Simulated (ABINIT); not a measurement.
# KF (Pm-3m): G0W0 in ABINIT against the screening cutoff in the self-energy, part 2 of 2

Aim: move the screening cutoff in the self-energy of a G0W0 run on KF (Pm-3m) over a wide range.

ABINIT 10.8.3; LDA and many-body steps on it, plane waves. Known limits of the many-body steps: not at the basis limit; coarse k mesh.

So far. Step 2 (Screening, 4×4×4 mesh, 86 bands, screening to 176.9 eV): Local fields lower ε∞ by 9 %. On a Γ-centred mesh this coarse the value itself is usually too large, while a short band sum pulls it down. Step 5 (2.3 Ha): The gap on the mesh goes from 5.94 eV to 10.56 eV, a correction of +4.62 eV.

**6. 3.2 Ha**

Level of this step: G0W0 on LDA, plane waves, norm-conserving pseudopotentials (ABINIT).

Contents of run.abi:

```
acell 3*1.0 Angstrom
rprim 
  3.258955000000 0.000000000000 0.000000000000
  0.000000000000 3.258955000000 0.000000000000
  0.000000000000 0.000000000000 3.258955000000
ntypat 2
znucl 19 9
natom 2
typat 1 2
xred 
  0.000000000000 0.000000000000 0.000000000000
  0.500000000000 0.500000000000 0.500000000000
pp_dirpath "pseudos"
pseudos "K.upf, F.upf"
ecut 36
ngkpt 4 4 4
nshiftk 1
shiftk 0 0 0
kptopt 1
chksymbreak 0
istwfk *1
occopt 1
irdwfk 1
optdriver 4
nband 86
gwcalctyp 0
ecutsigx 36
symsigma 1
nkptgw 2
kptgw 
  0.5000000000 0.5000000000 0.0000000000
  0.0000000000 0.0000000000 0.0000000000
bdgw 
  6 10
  6 11
ecuteps 3.2
irdscr 1
ppmodel 1
indata_prefix "in"
outdata_prefix "out"
tmpdata_prefix "tmp"
```

Run with:

```console
$ OMP_NUM_THREADS=1 mpirun -n 4 abinit run.abi > log
```

What it wrote:

```text
.Version 10.8.3 of ABINIT. v10.8.2 released Aug 2026.

 Symmetries : space group Pm -3 m (#221); Bravais cP (primitive cubic)
[... echo of the input left out ...]
== DATASET  1 ==================================================================
-   mpi_nproc: 4, omp_nthreads: 1 (-1 if OMP is not activated)

--- !DatasetInfo
iteration_state: {dtset: 1, }
dimensions: {natom: 2, nkpt: 10, mband: 86, nsppol: 1, nspinor: 1, nspden: 1, mpw: 2469, }
cutoff_energies: {ecut:  36.0, pawecutdg:  -1.0, }
[...]
Band     E0 <VxcDFT>   SigX SigC(E0)      Z dSigC/dE  Sig(E)    E-E0       E
[...]
10   8.882 -10.760  -4.750  -3.203   0.888  -0.126  -8.267   2.492  11.375
       11   8.882 -10.760  -4.750  -3.203   0.888  -0.126  -8.267   2.492  11.375

== END DATASET(S) ==============================================================
================================================================================

 -outvars: echo values of variables after computation  --------
           etotal      0.0000000000E+00
            nband          86
             nkpt          10
          spgroup         221
 [... the other variables as echoed above ...]

 Calculation completed.
```

The job ended after 3.4 s (4 MPI ranks of Arm Neoverse V2, shared host; peak memory 0.55 GiB).

Numbers from this step:

```yaml
g0w0_gap_on_the_points_computed: 10.02 eV
starting_gap_on_the_mesh: 5.937 eV
k_of_the_valence_top: 0.5, 0.5, 0
k_of_the_conduction_bottom: 0, 0, 0
least_direct_g0w0_gap_on_the_computed_points: 10.08 eV
```

Against the run before, the gap moves by −0.534 eV.

**7. 4.9 Ha**

run.abi: that of step 6 with these lines changed.

```diff
@@ -35,3 +35,3 @@
   6 11
-ecuteps 3.2
+ecuteps 4.9
 irdscr 1
```

What it wrote:

```text
.Version 10.8.3 of ABINIT. v10.8.2 released Aug 2026.

 Symmetries : space group Pm -3 m (#221); Bravais cP (primitive cubic)
[... echo of the input left out ...]
== DATASET  1 ==================================================================
-   mpi_nproc: 4, omp_nthreads: 1 (-1 if OMP is not activated)

--- !DatasetInfo
iteration_state: {dtset: 1, }
dimensions: {natom: 2, nkpt: 10, mband: 86, nsppol: 1, nspinor: 1, nspden: 1, mpw: 2469, }
cutoff_energies: {ecut:  36.0, pawecutdg:  -1.0, }
[...]
Band     E0 <VxcDFT>   SigX SigC(E0)      Z dSigC/dE  Sig(E)    E-E0       E
[...]
10   8.882 -10.760  -4.750  -3.179   0.887  -0.127  -8.248   2.511  11.394
       11   8.882 -10.760  -4.750  -3.179   0.887  -0.127  -8.248   2.511  11.394

== END DATASET(S) ==============================================================
================================================================================

 -outvars: echo values of variables after computation  --------
           etotal      0.0000000000E+00
            nband          86
             nkpt          10
          spgroup         221
 [... the other variables as echoed above ...]

 Calculation completed.
```

The job ended after 4.4 s (4 MPI ranks; peak memory 0.51 GiB).

Numbers from this step:

```
G0W0 gap on the points computed              : 9.94 eV
starting gap on the mesh                     : 5.937 eV
k of the valence top                         : 0.5, 0.5, 0
k of the conduction bottom                   : 0, 0, 0
least direct G0W0 gap on the computed points : 10.00 eV
```

Against the run before, the gap moves by −0.082 eV.

**8. 6.5 Ha**

run.abi: that of step 7 with these lines changed.

```diff
@@ -35,3 +35,3 @@
   6 11
-ecuteps 4.9
+ecuteps 6.5
 irdscr 1
```

What it wrote:

```text
.Version 10.8.3 of ABINIT. v10.8.2 released Aug 2026.

 Symmetries : space group Pm -3 m (#221); Bravais cP (primitive cubic)
[... echo of the input left out ...]
== DATASET  1 ==================================================================
-   mpi_nproc: 4, omp_nthreads: 1 (-1 if OMP is not activated)

--- !DatasetInfo
iteration_state: {dtset: 1, }
dimensions: {natom: 2, nkpt: 10, mband: 86, nsppol: 1, nspinor: 1, nspden: 1, mpw: 2469, }
cutoff_energies: {ecut:  36.0, pawecutdg:  -1.0, }
[...]
Band     E0 <VxcDFT>   SigX SigC(E0)      Z dSigC/dE  Sig(E)    E-E0       E
[...]
10   8.882 -10.760  -4.750  -3.182   0.887  -0.128  -8.253   2.507  11.389
       11   8.882 -10.760  -4.750  -3.182   0.887  -0.128  -8.253   2.507  11.389

== END DATASET(S) ==============================================================
================================================================================

 -outvars: echo values of variables after computation  --------
           etotal      0.0000000000E+00
            nband          86
             nkpt          10
          spgroup         221
 [... the other variables as echoed above ...]

 Calculation completed.
```

It took 6.5 s on 4 MPI ranks; peak memory 0.61 GiB.

This step gave:

- G0W0 gap on the points computed: 9.883 eV
- starting gap on the mesh: 5.937 eV
- k of the valence top: 0.5, 0.5, 0
- k of the conduction bottom: 0, 0, 0
- least direct G0W0 gap on the computed points: 9.948 eV

Against the run before, the gap moves by −0.057 eV.

**9. Side by side**

Times are wall times on 4 MPI ranks of Arm Neoverse V2, shared host, good to a factor of about two. A run's time includes the screening step that it read.

| run | mesh | bands | screening cutoff (eV) | DFT gap (eV) | gap on the mesh (eV) | direct (eV) | ε∞ used | time |
| --- | --- | --- | --- | --- | --- | --- | --- | --- |
| 0.7 Ha | 4×4×4 | 86 | 19 | 5.937 | 12.319 | 12.340 | 2.10 | 14 s |
| 1.3 Ha | 4×4×4 | 86 | 35.4 | 5.937 | 11.143 | 11.178 | 2.10 | 14 s |
| 2.3 Ha | 4×4×4 | 86 | 62.6 | 5.937 | 10.556 | 10.601 | 2.10 | 15 s |
| 3.2 Ha | 4×4×4 | 86 | 87.1 | 5.937 | 10.022 | 10.081 | 2.10 | 16 s |
| 4.9 Ha | 4×4×4 | 86 | 133.3 | 5.937 | 9.940 | 10.002 | 2.10 | 17 s |
| 6.5 Ha | 4×4×4 | 86 | 176.9 | 5.937 | 9.883 | 9.948 | 2.10 | 19 s |

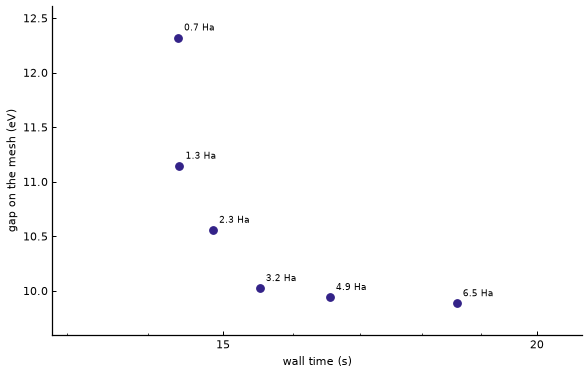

Result against wall time.

**10. Summary of results**

| Quantity | Value |
| --- | --- |
| 0.7 Ha | 12.319 eV |
| 1.3 Ha | 11.143 eV |
| 2.3 Ha | 10.556 eV |
| 3.2 Ha | 10.022 eV |
| 4.9 Ha | 9.940 eV |
| 6.5 Ha | 9.883 eV |
| known limits | not at the basis limit; coarse k mesh |

In words: The setting moved: screening cutoff in the self-energy. From 0.7 Ha to 6.5 Ha the gap moves by −2.44 eV. The last step still moves it by −0.057 eV. Bands and screening cutoff are coupled, so a series along one setting does not show full convergence. Bands and cutoff are finite, so the gap is not at the basis limit. The miss can reach some tenths of an eV and take either sign; the mesh is an error of its own. In the G0W0 runs levels were corrected at 2 k points alone, so a gap called «on the mesh» is the least over those, and an edge elsewhere would be missed. The 4×4×4 mesh is coarse for this cell, which bears on the long-range parts of exchange and screening.

[Paths, hosts, dates, memory and timing lines, banners, echoed tables and standing remarks are left out of the program output.]

[Logs are printed without paths, hosts, clocks, repeated set-up lines and the standing remarks that a program may print on its own settings, such as how far it seeks lower states.]

[Runs of the session that timed out or met a known fault of the program may be left out.]

[Hosts, paths, dates, database ids (printed as entryN), source tags and the programs' standing remarks are cut or masked in the printed files.]

[G0W0 gaps are taken among the corrected bands and points alone; a level outside them can change the order at an edge.]

[Where the unnamed code stands beside ABINIT at settings called matched, ABINIT's density can come from a denser mesh and the files from another edition; pairs whose starting gaps differed by over 0.03 eV were left out, so agreement reads better than it is.]
